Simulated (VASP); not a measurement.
# The band structure of NiPt by spin

NiPt (space group P4/mmm, No. 123), a = 2.710 Å and c = 3.578 Å. Computed with PBEsol in VASP (12 × 12 × 9 k-points). The cell of 2 atoms carries a moment of 1.03 μB. Zero is the Fermi level, the same for both spins.

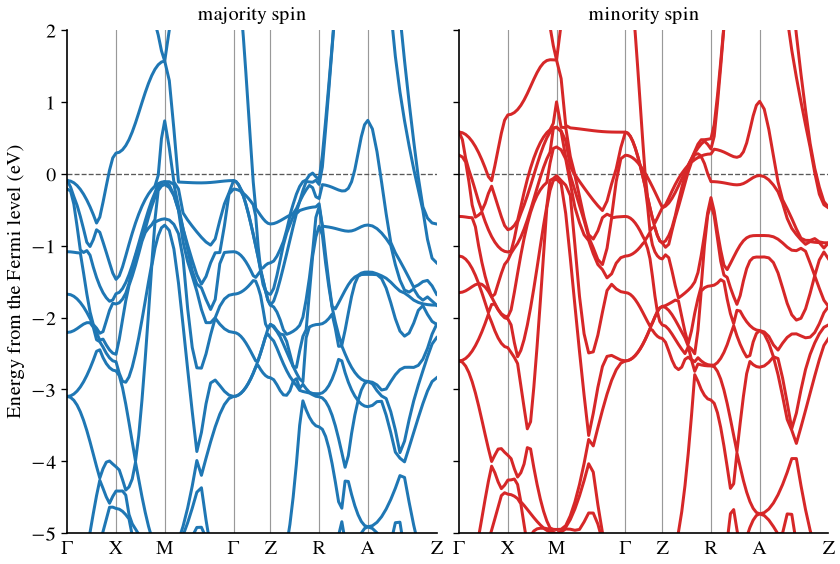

Three majority bands cross the Fermi level. Six minority bands cross the Fermi level. The bands are those of this one magnetic state; whether another order of the moments lies lower isn't tested here. No spin–orbit coupling is included, which for Pt changes the bands noticeably. Whether NiPt takes this structure at room conditions isn't tested here.

The run (VASP, SCF and bands, PBEsol, spin-polarised, NiPt, 2 atoms, k-mesh 12×12×9, cutoff 400 eV) took 66 s on 2 MPI ranks of AMD EPYC 7R43 (Zen 3), shared host.
